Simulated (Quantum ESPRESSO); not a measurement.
# Angle-resolved view of trilayer P, part 5 of 5

Wanted: the bands by layer, the work function or ionisation potential, and valence spectra of trilayer P.

Quantum ESPRESSO 7.5; DFT, PBEsol, plane waves, ultrasoft GBRV pseudopotentials, scalar-relativistic.

So far, work function, upper face (eV): step 4 (planar potential and vacuum level) 4.44.

## Step 6: Bands by layer

The bands are solved at chosen points on the fixed potential, and their plane-wave coefficients give each state's share by layer.

Input file bands.in:

```
&control
  calculation = 'bands'
  prefix = 'pes'
  outdir = './tmp'
  pseudo_dir = './pp'
  verbosity = 'high'
/
&system
  ibrav = 0
  nat = 12
  ntyp = 1
  ecutwfc = 40.0
  ecutrho = 200.0
  occupations = 'smearing'
  nbnd = 43
  smearing = 'fd'
  degauss = 0.00147
/
&electrons
  conv_thr = 7.2e-08
  mixing_beta = 0.3
  electron_maxstep = 120
  mixing_mode = 'local-TF'
  diago_full_acc = .true.
/
ATOMIC_SPECIES
P 30.9738 p_pbesol_v1.5.uspp.F.UPF
CELL_PARAMETERS angstrom
 4.379300180 0.000000000 0.000000000
 0.000000000 3.316400230 0.000000000
 0.000000000 0.000000000 27.614767740
ATOMIC_POSITIONS crystal
P 0.419008630 0.000000000 0.717199360
P 0.080991370 0.500000000 0.717199360
P 0.920115640 0.500000000 0.640220850
P 0.579884360 0.000000000 0.640220850
P 0.420475570 0.500000000 0.538575750
P 0.079524430 0.000000000 0.538575750
P 0.920475570 0.000000000 0.461424250
P 0.579524430 0.500000000 0.461424250
P 0.420115640 0.000000000 0.359779150
P 0.079884360 0.500000000 0.359779150
P 0.919008630 0.500000000 0.282800640
P 0.580991370 0.000000000 0.282800640
K_POINTS crystal
36
 0.50000000 0.00000000 0.00000000 1
 0.43750000 0.00000000 0.00000000 1
 0.37500000 0.00000000 0.00000000 1
 0.31250000 0.00000000 0.00000000 1
 0.25000000 0.00000000 0.00000000 1
 0.18750000 0.00000000 0.00000000 1
 ! [... 28 more points ...]
 0.50000000 0.10000000 0.00000000 1
 0.50000000 0.05000000 0.00000000 1
```

Run with:

```sh
OMP_NUM_THREADS=1 mpirun -n 4 pw.x -nk 4 -in bands.in > bands.out
```

The program printed:

```text
[banner, memory and clock lines left out]
Program PWSCF v.7.5 starts

          URL

     Atomic positions and unit cell read from directory:
     ./tmp/pes.save/

     Message from routine setup:
     using ibrav=0 with symmetry is DISCOURAGED, use correct ibrav instead

     G-vector sticks info

     bravais-lattice index     =            0
     lattice parameter (alat)  =       8.2757  a.u.
     unit-cell volume          =    2706.5101 (a.u.)^3
     number of atoms/cell      =           12
     number of atomic types    =            1
     number of electrons       =        60.00
     number of Kohn-Sham states=           43
     kinetic-energy cutoff     =      40.0000  Ry
     charge density cutoff     =     200.0000  Ry
     Exchange-correlation= SLA  PW   PSX  PSC
                           (   1   4  10   8   0   0   0)

     celldm(1)=   8.275678  celldm(2)=   0.000000  celldm(3)=   0.000000
     celldm(4)=   0.000000  celldm(5)=   0.000000  celldm(6)=   0.000000

     crystal axes: (cart. coord. in units of alat)
               a(1) = (   1.000000   0.000000   0.000000 )
               a(2) = (   0.000000   0.757290   0.000000 )
               a(3) = (   0.000000   0.000000   6.305749 )

     reciprocal axes: (cart. coord. in units 2 pi/alat)
               b(1) = (  1.000000  0.000000  0.000000 )
               b(2) = (  0.000000  1.320498  0.000000 )
               b(3) = (  0.000000  0.000000  0.158585 )

     PseudoPot. # 1 for P  read from file:
     ./pp/p_pbesol_v1.5.uspp.F.UPF
     Pseudo is Ultrasoft + core correction, Zval =  5.0
     Generated by new atomic code, or converted to UPF format
     Using radial grid of  903 points,  6 beta functions with:
                l(1) =   0
                l(2) =   0
                l(3) =   1
                l(4) =   1
                l(5) =   2
                l(6) =   2
     Q(r) pseudized with  8 coefficients,  rinner =    1.300   1.300   1.300
                                                       1.300   1.300

     atomic species   valence    mass     pseudopotential
     P                 5.00    30.97380     P ( 1.00)

      8 Sym. Ops., with inversion, found ( 4 have fractional translation)

                                    s                        frac. trans.

      isym =  1     identity

 cryst.   s( 1) = (     1          0          0      )
                  (     0          1          0      )
                  (     0          0          1      )

 cart.    s( 1) = (  1.0000000  0.0000000  0.0000000 )
                  (  0.0000000  1.0000000  0.0000000 )
                  (  0.0000000  0.0000000  1.0000000 )

      isym =  2     180 deg rotation - cart. axis [0,0,1]

 cryst.   s( 2) = (    -1          0          0      )    f =(  0.5000000 )
                  (     0         -1          0      )       (  0.5000000 )
                  (     0          0          1      )       (  0.0000000 )

 cart.    s( 2) = ( -1.0000000  0.0000000  0.0000000 )    f =(  0.5000000 )
                  (  0.0000000 -1.0000000  0.0000000 )       (  0.3786450 )
                  (  0.0000000  0.0000000  1.0000000 )       (  0.0000000 )

      isym =  3     180 deg rotation - cart. axis [0,1,0]

 cryst.   s( 3) = (    -1          0          0      )
                  (     0          1          0      )
                  (     0          0         -1      )

 cart.    s( 3) = ( -1.0000000  0.0000000  0.0000000 )
                  (  0.0000000  1.0000000  0.0000000 )
                  (  0.0000000  0.0000000 -1.0000000 )

      isym =  4     180 deg rotation - cart. axis [1,0,0]

 cryst.   s( 4) = (     1          0          0      )    f =( -0.5000000 )
                  (     0         -1          0      )       (  0.5000000 )
                  (     0          0         -1      )       (  0.0000000 )

 cart.    s( 4) = (  1.0000000  0.0000000  0.0000000 )    f =( -0.5000000 )
                  (  0.0000000 -1.0000000  0.0000000 )       (  0.3786450 )
                  (  0.0000000  0.0000000 -1.0000000 )       (  0.0000000 )

      isym =  5     inversion

 cryst.   s( 5) = (    -1          0          0      )
                  (     0         -1          0      )
                  (     0          0         -1      )

 cart.    s( 5) = ( -1.0000000  0.0000000  0.0000000 )
                  (  0.0000000 -1.0000000  0.0000000 )
                  (  0.0000000  0.0000000 -1.0000000 )

      isym =  6     inv. 180 deg rotation - cart. axis [0,0,1]

 cryst.   s( 6) = (     1          0          0      )    f =( -0.5000000 )
                  (     0          1          0      )       ( -0.5000000 )
                  (     0          0         -1      )       (  0.0000000 )

 cart.    s( 6) = (  1.0000000  0.0000000  0.0000000 )    f =( -0.5000000 )
                  (  0.0000000  1.0000000  0.0000000 )       ( -0.3786450 )
                  (  0.0000000  0.0000000 -1.0000000 )       (  0.0000000 )

      isym =  7     inv. 180 deg rotation - cart. axis [0,1,0]

 cryst.   s( 7) = (     1          0          0      )
                  (     0         -1          0      )
                  (     0          0          1      )

 cart.    s( 7) = (  1.0000000  0.0000000  0.0000000 )
                  (  0.0000000 -1.0000000  0.0000000 )
                  (  0.0000000  0.0000000  1.0000000 )

[...]
10        P      tau(  10) = (  0.0798844  0.5000000  0.3597791  )
        11        P      tau(  11) = (  0.9190086  0.5000000  0.2828006  )
        12        P      tau(  12) = (  0.5809914  0.0000000  0.2828006  )

     number of k points=    36  Fermi-Dirac smearing, width (Ry)=  0.0015
                       cart. coord. in units 2pi/alat
        k(    1) = (   0.5000000   0.0000000   0.0000000), wk =   0.0555556
        k(    2) = (   0.4375000   0.0000000   0.0000000), wk =   0.0555556
        k(    3) = (   0.3750000   0.0000000   0.0000000), wk =   0.0555556
        k(    4) = (   0.3125000   0.0000000   0.0000000), wk =   0.0555556
        k(    5) = (   0.2500000   0.0000000   0.0000000), wk =   0.0555556
        k(    6) = (   0.1875000   0.0000000   0.0000000), wk =   0.0555556
        k(    7) = (   0.1250000   0.0000000   0.0000000), wk =   0.0555556
        k(    8) = (   0.0625000   0.0000000   0.0000000), wk =   0.0555556
        k(    9) = (   0.0000000   0.0000000   0.0000000), wk =   0.0555556
        k(   10) = (   0.0000000   0.0660249   0.0000000), wk =   0.0555556
[...]
cryst. coord.
[...]
k(   32) = (   0.5000000   0.2500000   0.0000000), wk =   0.0555556
        k(   33) = (   0.5000000   0.2000000   0.0000000), wk =   0.0555556
        k(   34) = (   0.5000000   0.1500000   0.0000000), wk =   0.0555556
        k(   35) = (   0.5000000   0.1000000   0.0000000), wk =   0.0555556
        k(   36) = (   0.5000000   0.0500000   0.0000000), wk =   0.0555556

     Dense  grid:   129311 G-vectors     FFT dimensions: (  40,  30, 240)

     Smooth grid:    92559 G-vectors     FFT dimensions: (  36,  30, 216)

     Dynamical RAM for                 wfc:       7.59 MB

     Dynamical RAM for     wfc (w. buffer):       7.59 MB

     Dynamical RAM for           str. fact:       1.97 MB

     Dynamical RAM for           local pot:       0.00 MB

     Dynamical RAM for          nlocal pot:      38.11 MB

     Dynamical RAM for                qrad:       1.14 MB

     Dynamical RAM for          rho,v,vnew:      12.51 MB

     Dynamical RAM for           G-vectors:       8.11 MB

     Dynamical RAM for          h,s,v(r/c):       0.34 MB

     Dynamical RAM for          <psi|beta>:       0.14 MB

     Dynamical RAM for                 psi:      15.17 MB

     Dynamical RAM for                hpsi:      15.17 MB

     Dynamical RAM for                spsi:      15.17 MB

     Dynamical RAM for      wfcinit/wfcrot:      15.21 MB

     Dynamical RAM for           addusdens:      99.15 MB

     The potential is recalculated from file :
     ./tmp/pes.save/charge-density

     negative rho (up, down):  3.872E-04 0.000E+00
     Starting wfcs are   48 randomized atomic wfcs

     Band Structure Calculation
     Davidson diagonalization with overlap

     Computing kpt #:     1  of     9 on this pool

     Computing kpt #:     2  of     9 on this pool

     Computing kpt #:     3  of     9 on this pool
     c_bands:  1 eigenvalues not converged

     Computing kpt #:     4  of     9 on this pool

     Computing kpt #:     5  of     9 on this pool

     Computing kpt #:     6  of     9 on this pool
     c_bands:  1 eigenvalues not converged

     Computing kpt #:     7  of     9 on this pool

     Computing kpt #:     8  of     9 on this pool

     Computing kpt #:     9  of     9 on this pool

     ethr =  1.20E-10,  avg # of iterations = 99.8

     End of band structure calculation

          k = 0.5000 0.0000 0.0000 ( 11528 PWs)   bands (ev):

   -12.1990 -12.1990 -12.1060 -12.1060 -12.0351 -12.0351  -7.3673  -7.3673
    -6.8786  -6.8786  -6.4183  -6.4183  -2.4256  -2.4256  -1.3956  -1.3956
    -0.8643  -0.8643  -0.8192  -0.8192  -0.7819  -0.7819  -0.3310  -0.3310
     0.7350   0.7350   1.0339   1.0339   1.0872   1.0872   3.6824   3.6824
     3.7510   3.7510   3.8293   3.8293   4.7928   4.7928   5.0922   5.0922
     5.1529   5.1529   5.3312

          k = 0.4375 0.0000 0.0000 ( 11538 PWs)   bands (ev):

   -12.4954 -12.3787 -12.2890 -11.8825 -11.8153 -11.7914  -7.6063  -7.1823
    -7.0118  -6.7491  -6.5137  -6.0698  -2.7552  -2.0678  -1.7319  -1.0758
    -1.0354  -1.0068  -0.9494  -0.6681  -0.6505  -0.6295  -0.6294  -0.1754
     0.4104   0.5178   0.5766   1.2350   1.4391   1.5157   3.5067   3.6349
     3.6896   3.7328   3.8086   3.8620   4.6541   4.8794   4.9677   5.0648
     5.0705   5.2746   5.3849

          k = 0.3750 0.0000 0.0000 ( 11548 PWs)   bands (ev):

[...]
5.1467   5.3549   5.5749

          k = 0.3125 0.0000 0.0000 ( 11567 PWs)   bands (ev):

[...]
4.8623   5.3493   5.7243

          k = 0.2500 0.0000 0.0000 ( 11575 PWs)   bands (ev):

[...]
4.8664   4.8718   6.1450

          k = 0.1875 0.0000 0.0000 ( 11605 PWs)   bands (ev):

[...]
4.9486   4.9749   6.4016

          k = 0.1250 0.0000 0.0000 ( 11609 PWs)   bands (ev):

[...]
5.0836   5.1473   6.3215

          k = 0.0625 0.0000 0.0000 ( 11621 PWs)   bands (ev):

[...]
5.1951   5.2960   6.2205

          k = 0.0000 0.0000 0.0000 ( 11629 PWs)   bands (ev):

[...]
5.2388   5.3546   6.1826

          k = 0.0000 0.0660 0.0000 ( 11617 PWs)   bands (ev):

[...]
5.0555   5.1831   6.2245

[...]
k = 0.5000 0.3301 0.0000 ( 11526 PWs)   bands (ev):

[...]
6.4122   6.4122   7.0263

          k = 0.5000 0.2641 0.0000 ( 11552 PWs)   bands (ev):

[...]
6.6013   6.6013   6.6919

          k = 0.5000 0.1981 0.0000 ( 11560 PWs)   bands (ev):

[...]
5.8907   5.8907   6.1245

          k = 0.5000 0.1320 0.0000 ( 11548 PWs)   bands (ev):

[...]
5.2899   5.2899   5.7254

          k = 0.5000 0.0660 0.0000 ( 11534 PWs)   bands (ev):

   -12.1705 -12.1705 -12.0776 -12.0776 -12.0067 -12.0067  -7.3485  -7.3485
    -6.8622  -6.8622  -6.4054  -6.4054  -2.4080  -2.4080  -1.4408  -1.4408
    -1.1604  -1.1604  -1.1338  -1.1338  -1.0476  -1.0476  -0.2909  -0.2909
     0.8937   0.8937   1.1227   1.1227   1.1375   1.1375   3.7873   3.7873
     3.9012   3.9012   3.9680   3.9680   4.8704   4.8704   4.9197   4.9197
     5.1530   5.1530   5.4824

     XML data file, pseudopotentials, collected wavefunctions

                                        0.00s GPU  (    1000 calls)
```

Elapsed: 90 s, on 4 MPI ranks of AMD EPYC 9R45, shared host; 6 min of CPU time.

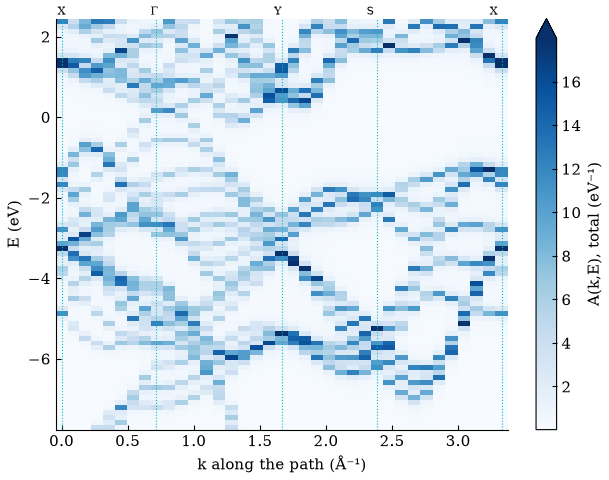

A(k,E), total over k along the path and E. Zero: Fermi level.

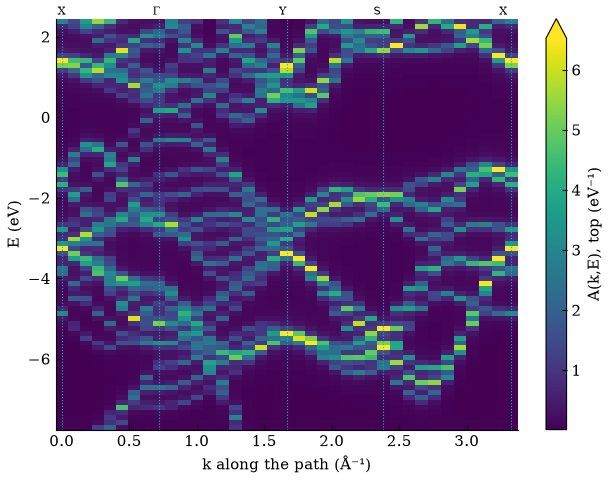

A(k,E), top over k along the path and E. Zero: Fermi level.

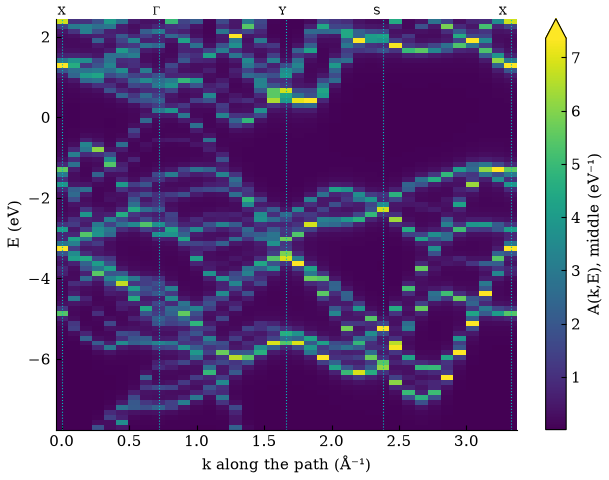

A(k,E), middle over k along the path and E. Zero: Fermi level.

Peaks of A(k,E) at the labelled points: for each region the eleven nearest the zero at most, each over 6 % of that point's highest, and the highest may be left out; weight and spread sum the levels within three half widths or 0.3 eV, so near peaks share levels. Peaks of the spectral function, the first 40 of 112 rows:

```
point  weight on  E (eV)  A (1/eV)  weight near the peak  rms spread of levels (eV)
    X      total   -4.86     12.65                     2                          0
    X      total   -3.82     13.02                     2                          0
    X      total   -3.24     28.15                     6                      0.034
    X      total   -2.76     13.23                     2                          0
    X      total    -1.7      13.2                     2                          0
    X      total   -1.36     20.13                     4                      0.027
    X      total    1.32     20.96                     6                       0.06
    X      total    2.36     13.37                     2                          0
    X        top   -4.86       3.3                  0.52                          0
    X        top   -3.82     5.747                  0.89                          0
    X        top   -3.24     10.05                 2.001                      0.031
    X        top   -2.76     4.169                 0.628                          0
    X        top    -1.7     4.506                 0.683                          0
    X        top   -1.38     6.961                 1.298                      0.025
    X        top    1.32     7.117                 2.009                      0.056
    X        top     1.4     7.515                 2.009                      0.056
    X        top    2.36     2.948                 0.422                          0
    X     middle   -4.86     6.048                 0.959                          0
    X     middle   -3.82     1.525                  0.22                          0
    X     middle   -3.28     9.353                 1.997                      0.036
    X     middle   -2.76     4.898                 0.745                          0
    X     middle    -1.7     4.184                 0.634                          0
    X     middle   -1.34     8.213                 1.404                       0.02
    X     middle    1.26     9.569                 1.981                      0.045
    X     middle    2.36     7.467                 1.156                          0
    Γ      total   -1.98     6.842                     2                      0.136
    Γ      total   -1.48     6.575                     1                          0
    Γ      total    -0.6     6.338                     1                          0
    Γ      total    0.18     10.63                     3                      0.132
    Γ      total    0.46     7.402                     4                      0.213
    Γ      total     0.7     8.652                     5                      0.175
    Γ      total    0.82     13.57                     4                      0.104
    Γ      total    0.98     7.906                     4                      0.104
    Γ      total    1.78     6.741                     2                      0.127
    Γ      total    2.04     7.754                     3                      0.155
    Γ      total    2.16     7.611                     2                      0.058
    Γ        top   -1.98       2.4                 0.615                      0.134
    Γ        top   -1.48     1.719                 0.258                          0
    Γ        top    -0.6     2.951                  0.47                          0
    Γ        top    0.18     3.691                  0.91                      0.123
```

States with weight above 0.08 nearest the zero at X of the zone, within the window kept, -7.9 to 2.5 eV (levels that the program groups as degenerate share a row):

```
E (eV)  weight, total  weight, top  weight, middle
 -3.25           2.00         0.84            0.31
 -3.21           2.00         0.71            0.57
 -2.76           2.00         0.63            0.74
 -1.69           2.00         0.68            0.63
 -1.40           2.00         0.88            0.24
 -1.34           2.00         0.42            1.17
  1.25           2.00         0.36            1.29
  1.32           2.00         0.73            0.54
  1.40           2.00         0.92            0.15
  2.36           2.00         0.42            1.16
```

States with weight above 0.08 nearest the zero at Γ of the zone, within the window kept, -7.9 to 2.5 eV (levels that the program groups as degenerate share a row):

```
E (eV)  weight, total  weight, top  weight, middle
 -1.48           1.00         0.26            0.48
 -0.59           1.00         0.47            0.06
  0.16           1.00         0.41            0.18
  0.21           1.00         0.27            0.45
  0.46           1.00         0.23            0.55
  0.69           1.00         0.47            0.05
  0.82           1.00         0.42            0.15
  0.84           1.00         0.16            0.67
  0.99           1.00         0.30            0.40
  1.79           1.00         0.29            0.42
```

States with weight above 0.08 nearest the zero at Y of the zone, within the window kept, -7.9 to 2.5 eV (levels that the program groups as degenerate share a row):

```
E (eV)  weight, total  weight, top  weight, middle
 -3.39           2.00         0.82            0.35
 -3.03           2.00         0.57            0.86
 -2.74           2.00         0.90            0.19
 -2.46           2.00         0.64            0.72
  0.45           2.00         0.65            0.71
  0.61           2.00         0.48            1.04
  0.63           2.00         0.63            0.74
  1.08           2.00         0.53            0.94
  1.12           2.00         0.85            0.30
  1.28           2.00         0.92            0.17
```

States with weight above 0.08 nearest the zero at S of the zone, within the window kept, -7.9 to 2.5 eV (levels that the program groups as degenerate share a row):

```
E (eV)  weight, total  weight, top  weight, middle
 -5.75           2.00         0.95            0.09
 -5.64           2.00         0.98            0.04
 -5.25           2.00         0.56            0.88
 -5.24           2.00         0.61            0.78
 -2.25           2.00         0.16            1.67
 -2.20           2.00         0.92            0.17
 -1.94           2.00         0.93            0.14
  1.65           2.00         0.88            0.24
  1.95           2.00         0.25            1.51
  2.11           2.00         0.91            0.19
```

## Step 7: What came out

| Property | Result |
| --- | --- |
| work function | 4.44 eV |

The Fermi level of trilayer P lies 4.44 eV below the vacuum. At 21.2 eV the valence spectrum has its highest listed peaks within 10.8 eV at 2.0 eV (P 3p), 2.6 eV (P 3p), 3.7 eV (P 3p), 5.6 eV (P 3p) and 9.9 eV (P 3p). At 1486.7 eV the valence spectrum has its highest listed peaks within 15.9 eV at 1.9 eV (P 3s), 3.7 eV (P 3p), 5.6 eV (P 3s), 9.9 eV (P 3s) and 13.0 eV (P 3s). The shell named is the one with most of the intensity, cross sections included, not always the one with most states there. In the main run, from 1486.7 eV towards hard X-rays the P 3s share grows by 18 points, as its cross section falls more slowly with photon energy than those of the shells it gains on. The in-plane lattice is the parent's, not this functional's own.

[Logs are printed without paths, hosts, clocks, repeated set-up lines and the standing remarks that a program may print on its own settings, such as how far it seeks lower states.]

[Hosts, paths, dates, database ids (printed as entryN), source tags and the programs' standing remarks are cut or masked in the printed files.]

[Maps of the electrostatic potential energy from the unnamed code leave out the sawtooth potential of an applied field or a dipole correction, so their vacuum need not be flat; work functions include it.]
